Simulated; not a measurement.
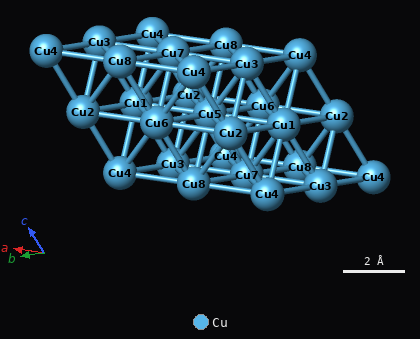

**Figure 1.** The input geometry (ball-and-stick view of the cell of the calculation, seen at an oblique angle; atoms are numbered from 1 in the order of the input). An atom can appear more than once, as a periodic image.

**Run report: Cu, geometry relaxation**

System: Cu (Fm-3m, 8 atoms in the cell).
Method: DFT PBEsol, scalar-relativistic, plane waves, PAW, no spin polarisation.

The structure derives from a Materials Project entry. It belongs to a series of runs on one base structure; here: 8 of 8 Ag sites taken by Cu, cell and atoms relaxed. Figures and captions count atoms from 1; the log counts them from 0 in places.

### Log
```
Engine: dft, aarch64-unknown-linux-gnu
Pseudopotentials: kind: paw
Pseudopotential: Cu, paw, valence charge 19, recommended cutoff 420 eV (normal), Cu.paw
Functional definition: PBEsol
  exchange = pbesol_x
  correlation = pbesol_c
Crystal: 8 atoms, lattice volume = 90.510 Å³
Basis set: ecut = 420 eV, 1807 PW (Γ), exchange–correlation on 72×72×72 points (8 copies of the dense FFT grid, shifted against one another)
Bands: 92, of which v1, the nominal top of the filled ones, is band 76 counted from 1 (75 counted from 0)
Symmetry: 384 space group operations
Space group: Fm-3m (ITA 225), of the structure as read, at distance tolerance 4.5e-5 Å
k-points: 29 of 512
Non-local potential: Cu, projectors of the file, l = 0: 3, l = 1: 2, l = 2: 3, l = 3: 1
PAW form: soft (Blöchl's): semilocal exchange-correlation on the pseudo side does not see the compensation charge
PAW frozen core: Cu, regenerated for the run's functional, and the local potential with it (the file was generated under x = pbe(κ = 0.804, μ = 0.2195149727645171), c = pbe(β = 0.06672455060314922))
PAW one-centre angular grid: Cu, 590 points (default); XC on 64 Gauss nodes
Initial density: superposition of atomic densities (neutral atoms: chi_scale 0, normalization atom), corrected by the library's trained network
Initial wavefunctions: pseudopotential atomic-orbital guess
Functional: x = pbesol(κ = 0.804, μ = 0.12345679012345678), c = pbesol(β = 0.046)
SCF iter   1: F=—  HF=-52710.232191 eV  |F-HF|=—  |Δ(HF+E_count)|=         —  Δρ=2.01e-2  dr2=1.86e-1  ethr=1.77e-3  ⟨swp⟩=5.0  Hψ=8287  notcnv=0  defer=127
preconditioner: auto → Kerker (q_TF=auto, 2.975 Å⁻¹)  [metal: Δε(μ)=0.086 eV  Ē_g=10.658 eV  σ=0.100 eV  W_gap=0.43  n_scr=50 (ndim 8)  ℏωp=36.6 eV  f_vac=0.000  D(μ)=2.73/eV (n_scr^D=14)]
SCF iter   2: F=—  HF=-52710.190325 eV  |F-HF|=—  |Δ(HF+E_count)|=   4.19e-2  Δρ=2.16e-3  dr2=2.64e-3  ethr=1.23e-4  ⟨swp⟩=2.0  Hψ=4404  notcnv=0  defer=253
SCF iter   3: F=—  HF=-52710.188712 eV  |F-HF|=—  |Δ(HF+E_count)|=   1.61e-3  Δρ=2.20e-3  dr2=2.79e-3  ethr=1.74e-6  ⟨swp⟩=2.1  Hψ=3859  notcnv=0  defer=253
SCF iter   4: F=—  HF=-52710.187660 eV  |F-HF|=—  |Δ(HF+E_count)|=   1.05e-3  Δρ=2.24e-4  dr2=1.40e-5  ethr=1.74e-6  ⟨swp⟩=2.0  Hψ=3109  notcnv=0  defer=253
SCF iter   5: F=—  HF=-52710.187737 eV  |F-HF|=—  |Δ(HF+E_count)|=   7.66e-5  Δρ=4.94e-5  dr2=1.46e-6  ethr=9.24e-9  ⟨swp⟩=2.0  Hψ=4623  notcnv=0  defer=253
SCF iter   6: F=-52710.187733 eV  HF=-52710.187733 eV  |F-HF|=1.90e-9  |Δ(HF+E_count)|=   4.21e-6  Δρ=7.81e-6  dr2=3.51e-8  ethr=6.58e-11  ⟨swp⟩=7.1  Hψ=12669  notcnv=0
SCF 1 converged in 6 iterations: F = -52710.187733 eV  dr2 = 3.51e-8
  greatest PAW one-centre occupation: 1.000 electrons in one spin orbital (limit 2), on the Cu atom at site 7 (counted from 0), in its partial waves of l = 0
relax step   1: F+E_penalty+E_count = -52710.18773270 eV  Δ(F+E_penalty+E_count) = +0.000e0 eV  max|allowed force component| = 2.362e-28 eV/Å  Δτ_max = 0.0000 Å  P = +0.125 GPa  Ω = 90.510 Å³  (6 SCF iters, dr2 threshold 1.00e-7 eV, accepted)
Initial density: handed on by an earlier stage of this run
Initial wavefunctions: pseudopotential atomic-orbital guess (no wavefunctions were taken with the density)
iter 1 solved again at ethr=8.87e-10 eV; its pass at ethr=3.10e-3 eV (dr2=1.35e-6 eV) is discarded
SCF iter   1: F=—  HF=-52710.187737 eV  |F-HF|=—  |Δ(HF+E_count)|=         —  Δρ=7.65e-6  dr2=3.29e-8  ethr=8.87e-10  ⟨swp⟩=4.0  Hψ=17796  notcnv=0
preconditioner: auto → Kerker (q_TF=auto, 2.975 Å⁻¹)  [metal: Δε(μ)=0.079 eV  Ē_g=10.738 eV  σ=0.100 eV  W_gap=0.40  n_scr=50 (ndim 8)  ℏωp=36.6 eV  f_vac=0.000  D(μ)=2.52/eV (n_scr^D=14)]
SCF iter   2: F=—  HF=-52710.187733 eV  |F-HF|=—  |Δ(HF+E_count)|=   4.06e-6  Δρ=5.95e-6  dr2=2.33e-8  ethr=2.16e-11  ⟨swp⟩=1.3  Hψ=2755  notcnv=0
SCF iter   3: F=—  HF=-52710.187733 eV  |F-HF|=—  |Δ(HF+E_count)|=   1.00e-9  Δρ=3.33e-6  dr2=3.67e-9  ethr=1.53e-11  ⟨swp⟩=2.0  Hψ=3518  notcnv=0
iter 4 did not close the SCF: its close was put off for the readings that it lacked (scf_convergence_deferred on its scf_iter line)
SCF iter   4: F=-52710.187733 eV  HF=-52710.187733 eV  |F-HF|=2.26e-10  |Δ(HF+E_count)|=   1.09e-9  Δρ=7.65e-7  dr2=2.06e-10  ethr=2.41e-12  ⟨swp⟩=2.3  Hψ=4319  notcnv=0
iter 5 did not close the SCF: its close was put off for the readings that it lacked (scf_convergence_deferred on its scf_iter line)
SCF iter   5: F=-52710.187733 eV  HF=-52710.187733 eV  |F-HF|=1.46e-11  |Δ(HF+E_count)|=  2.04e-10  Δρ=4.36e-7  dr2=1.00e-10  ethr=1.00e-12  ⟨swp⟩=1.0  Hψ=2668  notcnv=0
SCF iter   6: F=-52710.187733 eV  HF=-52710.187733 eV  |F-HF|=2.18e-11  |Δ(HF+E_count)|=  4.37e-11  Δρ=5.72e-8  dr2=2.08e-12  ethr=1.00e-12  ⟨swp⟩=2.0  Hψ=6890  notcnv=0
SCF 2 converged in 6 iterations: F = -52710.187733 eV  dr2 = 2.08e-12
relax step   2: F+E_penalty+E_count = -52710.18773271 eV  Δ(F+E_penalty+E_count) = -2.408e-9 eV  max|allowed force component| = 1.586e-28 eV/Å  Δτ_max = 0.0000 Å  P = +0.125 GPa  Ω = 90.510 Å³  stress off target by 1.25e-1 GPa  SCF on the basis re-selected at this cell (its energy is not comparable with the rows above)  (6 SCF iters)
```

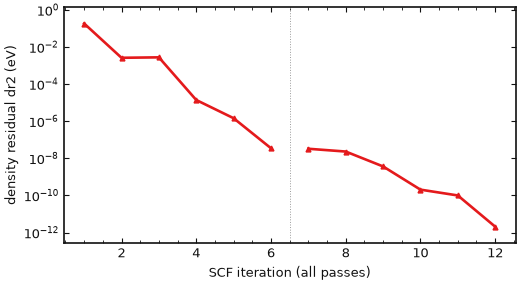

**Figure 2.** Convergence of the self-consistent field: density residual dr2 against the SCF iteration. The dotted lines part the SCF passes of the relaxation: geometry steps, rejected trials and re-solves on a re-selected basis. The passes take 6 and 6 iterations.

```
basis re-selected at this cell: Δ(F+E_penalty+E_count) = -2.408e-9 eV, ΔP = +0.000 GPa vs the last step (what re-selecting the basis moved, of the pressure what is left beyond the Pulay correction that the steps carried, after the strain that the cell walked since its last selection, with what the two solves' SCF thresholds leave and, on support functions, any second-order correction that the steps lacked; it is no measure of the basis error at this ecutwfc). This SCF's stress stands 1.25e-1 GPa from its target on what of the cell is left free (relax.cell.stress_tol is 1.50e-1 GPa) and its largest allowed force component is 1.59e-28 eV/Å (relax.f_tol is 1.50e-2 eV/Å): within both
SCF converged after 6 iterations
Free energy (F): -52710.187733 eV
Harris-Foulkes:  -52710.187733 eV  (|F-HF|=2.18e-11)
Internal energy: -52710.175135 eV  (E = F + TS)
E sigma→0 (E₀):  -52710.181434 eV
Entropy (-TS):   -0.012598 eV (-1.575 meV/atom)
Fermi energy:    17.500128 eV
--- Per-component energies (eV) ---
  E_band       = -2763.855224
  E_kinetic    = 2405.271817
  E_local      = -31760.949326  (includes V_loc(G=0)·N_el)
  E_nonlocal   = 3128.611505
  E_hartree    = 13988.975207
  E_xc         = -715.244324
  E_vxc        = -927.159774  (∫ρ·V_xc dr)
  E_paw        = -13006.484947  (= ΣΔE_a)
  E_vpaw       = -3587.581714  (= ΣTr[D̂ρ^β])
  E_aug_tail   = 0.001743  (compensation charges beyond the density's cutoff)
  E_ewald      = -26752.006428
  E_core_change = 1.649618  (= ΣΔE_core)
  E_smearing   = -0.012598  (= −TS)
  E_closure    = -0.000000  (closes the sum)
  Σ components = -52710.187733   (vs F -52710.187733, Δ=0.00e0)
--- Forces (eV/Å), atoms counted from 1 ---
  atom   1  Cu    -0.00000000     0.00000000     0.00000000
  atom   2  Cu    -0.00000000    -0.00000000    -0.00000000
  atom   3  Cu    -0.00000000     0.00000000     0.00000000
  atom   4  Cu    -0.00000000     0.00000000     0.00000000
  atom   5  Cu    -0.00000000     0.00000000     0.00000000
  atom   6  Cu    -0.00000000     0.00000000    -0.00000000
  atom   7  Cu    -0.00000000     0.00000000    -0.00000000
  atom   8  Cu    -0.00000000    -0.00000000    -0.00000000
  max |Σ_I F_I| component: 3.30e-27 eV/Å
--- Stress (GPa, compression-positive) ---
        0.124834       0.000000       0.000000
        0.000000       0.124834      -0.000000
       -0.000000       0.000000       0.124834
  P = ⅓ Tr σ = 0.1248 GPa (1.248 kbar)
--- Band table (eV; the first three rows and the last of 29) ---
  k-point 0: bands = ["-94.8281", "-94.8110", "-94.8110", "-94.8110", "-94.8110", "-94.8054", "-94.8054", "-94.8054", "-52.4083", "-52.4083", "-52.4083", "-52.4083", "-52.4019", "-52.4019", "-52.4019", "-52.3287", "-52.3287", "-52.3287", "-52.3287", "-52.3287", "-52.3287", "-52.2987", "-52.2987", "-52.2987", "-52.2987", "-52.2987", "-52.2987", "-52.2987", "-52.2987", "-52.2795", "-52.2795", "-52.2795", "7.7459", "12.1740", "12.1740", "12.1740", "12.1740", "12.3802", "12.3802", "12.3802", "12.8783", "12.8783", "12.8783", "14.3578", "14.3578", "14.3578", "14.3578", "14.3578", "14.3578", "14.3578", "14.3578", "14.3921", "14.3921", "14.3921", "15.2941", "15.2941", "15.8929", "15.8929", "15.8929", "15.9086", "15.9086", "15.9086", "15.9086", "15.9086", "15.9086", "15.9086", "15.9086", "16.0617", "16.0617", "16.0617", "16.0617", "16.0617", "16.0617", "16.3125", "16.3125", "16.3125", "16.3125", "18.9018", "18.9018", "18.9018", "21.4873", "21.4873", "21.4873", "21.4873", "24.9237", "24.9237", "24.9237", "30.8379", "30.8379", "30.8379", "30.8379", "30.8379"]
  k-point 1: bands = ["-94.8274", "-94.8117", "-94.8108", "-94.8108", "-94.8108", "-94.8056", "-94.8056", "-94.8056", "-52.4062", "-52.4062", "-52.4062", "-52.4034", "-52.3994", "-52.3994", "-52.3994", "-52.3303", "-52.3303", "-52.3303", "-52.3275", "-52.3275", "-52.3275", "-52.3017", "-52.3017", "-52.3017", "-52.2999", "-52.2999", "-52.2999", "-52.2980", "-52.2980", "-52.2844", "-52.2802", "-52.2802", "7.8930", "12.0797", "12.2462", "12.2462", "12.2462", "12.4276", "12.4276", "12.4276", "12.9199", "12.9199", "12.9199", "14.3035", "14.3035", "14.3035", "14.3590", "14.3779", "14.3779", "14.4098", "14.4098", "14.4098", "14.4213", "14.4213", "15.2825", "15.2825", "15.3324", "15.3324", "15.3324", "15.7069", "15.8446", "15.8446", "15.8446", "15.8545", "15.8545", "15.8545", "15.8614", "15.8614", "15.9117", "15.9117", "15.9117", "16.0337", "16.0337", "16.0337", "16.9205", "16.9205", "16.9205", "18.8797", "18.8797", "18.8797", "21.6448", "21.6448", "21.6448", "22.4656", "25.3584", "25.3584", "25.3584", "29.8453", "29.8453", "29.8453", "31.0525", "31.0525"]
  k-point 2: bands = ["-94.8256", "-94.8135", "-94.8102", "-94.8102", "-94.8102", "-94.8062", "-94.8062", "-94.8062", "-52.4005", "-52.4005", "-52.4005", "-52.3931", "-52.3931", "-52.3931", "-52.3895", "-52.3340", "-52.3340", "-52.3340", "-52.3243", "-52.3243", "-52.3243", "-52.3100", "-52.3100", "-52.3100", "-52.3031", "-52.3031", "-52.3031", "-52.2984", "-52.2959", "-52.2959", "-52.2823", "-52.2823", "8.3274", "11.7000", "12.4469", "12.4469", "12.4469", "12.5630", "12.5630", "12.5630", "13.0378", "13.0378", "13.0378", "14.1344", "14.1344", "14.1344", "14.2711", "14.4329", "14.4329", "14.4936", "14.4936", "14.5606", "14.5606", "14.5606", "14.7213", "14.7213", "14.7213", "14.7512", "15.2620", "15.2620", "15.3500", "15.3500", "15.3500", "15.6709", "15.6709", "15.6709", "15.7316", "15.7316", "15.9208", "15.9208", "15.9208", "15.9968", "15.9968", "15.9968", "17.6169", "17.6169", "17.6169", "18.8143", "18.8143", "18.8143", "22.1543", "22.1543", "22.1543", "24.6309", "26.5376", "26.5376", "26.5376", "27.9932", "27.9932", "27.9932", "31.6775", "31.6775"]
  k-point 28: bands = ["-94.8150", "-94.8150", "-94.8150", "-94.8150", "-94.8070", "-94.8070", "-94.8070", "-94.8070", "-52.3727", "-52.3727", "-52.3727", "-52.3727", "-52.3563", "-52.3563", "-52.3563", "-52.3563", "-52.3556", "-52.3556", "-52.3556", "-52.3556", "-52.3150", "-52.3150", "-52.3150", "-52.3150", "-52.3130", "-52.3130", "-52.3130", "-52.3130", "-52.2975", "-52.2975", "-52.2975", "-52.2975", "11.2016", "11.2016", "11.2016", "11.2016", "13.3751", "13.3751", "13.3751", "13.3751", "13.6000", "13.6000", "13.6000", "13.6000", "13.6949", "13.6949", "13.6949", "13.6949", "13.8517", "13.8517", "13.8517", "13.8517", "14.3824", "14.3824", "14.3824", "14.3824", "15.1187", "15.1187", "15.1187", "15.1187", "15.1631", "15.1631", "15.1631", "15.1631", "15.1943", "15.1943", "15.1943", "15.1943", "15.7502", "15.7502", "15.7502", "15.7502", "16.0245", "16.0245", "16.0245", "16.0245", "20.0400", "20.0400", "20.0400", "20.0400", "24.8607", "24.8607", "24.8607", "24.8607", "26.9263", "26.9263", "26.9263", "26.9263", "31.1441", "31.1441", "31.1441", "31.1441"]
--- Relaxed structure (1 steps of the walk, 1 accepted, 1 SCFs on fresh bases) ---
  F+E_penalty+E_count = -52710.18773271 eV   max|allowed force component| = 1.586e-28 eV/Å   (the final SCF, on the basis selected at the relaxed cell)
  cell:  # Å, volume = 90.5100 Å³
    - [-3.5635996559, 3.5635996559, 0.0]
    - [0.0, 3.5635996559, -3.5635996559]
    - [-3.5635996559, 0.0, -3.5635996559]
  atoms:
    - { symbol: Cu, position: [0.0, 0.49999999999999994, 0.49999999999999994] }
    - { symbol: Cu, position: [0.0, 0.0, 0.49999999999999994] }
    - { symbol: Cu, position: [0.0, 0.49999999999999994, 0.0] }
    - { symbol: Cu, position: [0.0, 0.0, -0.0] }
    - { symbol: Cu, position: [0.49999999999999994, 0.49999999999999994, 0.49999999999999994] }
    - { symbol: Cu, position: [0.4999999999999999, 0.0, 0.49999999999999994] }
    - { symbol: Cu, position: [0.4999999999999999, 0.49999999999999994, 0.0] }
    - { symbol: Cu, position: [0.49999999999999994, 0.0, 0.0] }
```

### Trajectory as extended XYZ (Å, eV, eV/Å), 2 frames, from step=1 to step=2
```
8
Lattice="-3.5636 3.5636 0.0000 0.0000 3.5636 -3.5636 -3.5636 0.0000 -3.5636" Properties=species:S:1:pos:R:3:forces:R:3 step=1 energy=-52710.18773 pressure_GPa=0.12
Cu   -1.7818    1.7818   -3.5636    0.0000   0.0000   0.0000
Cu   -1.7818    0.0000   -1.7818    0.0000   0.0000   0.0000
Cu    0.0000    1.7818   -1.7818    0.0000   0.0000   0.0000
Cu    0.0000    0.0000    0.0000    0.0000   0.0000   0.0000
Cu   -3.5636    3.5636   -3.5636    0.0000   0.0000   0.0000
Cu   -3.5636    1.7818   -1.7818    0.0000   0.0000   0.0000
Cu   -1.7818    3.5636   -1.7818    0.0000   0.0000   0.0000
Cu   -1.7818    1.7818    0.0000    0.0000   0.0000   0.0000
8
Lattice="-3.5636 3.5636 0.0000 0.0000 3.5636 -3.5636 -3.5636 0.0000 -3.5636" Properties=species:S:1:pos:R:3:forces:R:3 step=2 energy=-52710.18773 pressure_GPa=0.12
Cu   -1.7818    1.7818   -3.5636    0.0000   0.0000   0.0000
Cu   -1.7818    0.0000   -1.7818    0.0000   0.0000   0.0000
Cu    0.0000    1.7818   -1.7818    0.0000   0.0000   0.0000
Cu    0.0000    0.0000    0.0000    0.0000   0.0000   0.0000
Cu   -3.5636    3.5636   -3.5636    0.0000   0.0000   0.0000
Cu   -3.5636    1.7818   -1.7818    0.0000   0.0000   0.0000
Cu   -1.7818    3.5636   -1.7818    0.0000   0.0000   0.0000
Cu   -1.7818    1.7818    0.0000    0.0000   0.0000   0.0000
```

This output came from the following input.

### Input
```yaml
crystal:
  lattice:
    - [-3.5635996559, 3.5635996559, 0.0]
    - [0.0, 3.5635996559, -3.5635996559]
    - [-3.5635996559, 0.0, -3.5635996559]
  atoms:
    - { symbol: Cu, position: [0.0, 0.5, 0.5] }
    - { symbol: Cu, position: [0.0, 0.0, 0.5] }
    - { symbol: Cu, position: [0.0, 0.5, 0.0] }
    - { symbol: Cu, position: [0.0, 0.0, 0.0] }
    - { symbol: Cu, position: [0.5, 0.5, 0.5] }
    - { symbol: Cu, position: [0.5, 0.0, 0.5] }
    - { symbol: Cu, position: [0.5, 0.5, 0.0] }
    - { symbol: Cu, position: [0.5, 0.0, 0.0] }
basis:
  ecutwfc: 420
kpoints:
  mp_grid: { grid: [8, 8, 8] }
hamiltonian:
  xc: pbesol
scf:
  occupations: { method: gaussian, width: 0.1 }
output:
  forces: true
  stress: true
  eigenvalues: true
relax:
  adjacent_minimum: "off"
  f_tol: 0.015
  max_steps: 60
  cell: { stress_tol: 0.15 }
```

Launched with:
```bash
dft run input.yaml --threads 1 --pin off --max-ram 2560MiB --backend cpu --events-out ev --progress --plain --runs-dir out
```

### Results in brief

- outcome: converged
- space group (tolerance 0.01 Å): Fm-3m (225)
- electrons treated: 152
- free energy: −52710.1877 eV
- Fermi energy: 17.500 eV
- gap on the k-point mesh: none (metallic)
- pressure: 0.12 GPa
- final volume: 90.51 Å³
- largest force (length of the vector) at the end: under 0.001 eV/Å
- final cell: a = 5.040 Å, b = 5.040 Å, c = 5.040 Å, α = 60.00°, β = 60.00°, γ = 60.00°
- hardware: 1 thread of Arm Neoverse V2, 24 GiB of memory available, shared host
- wall time: 31 s
- peak memory: 0.47 GiB
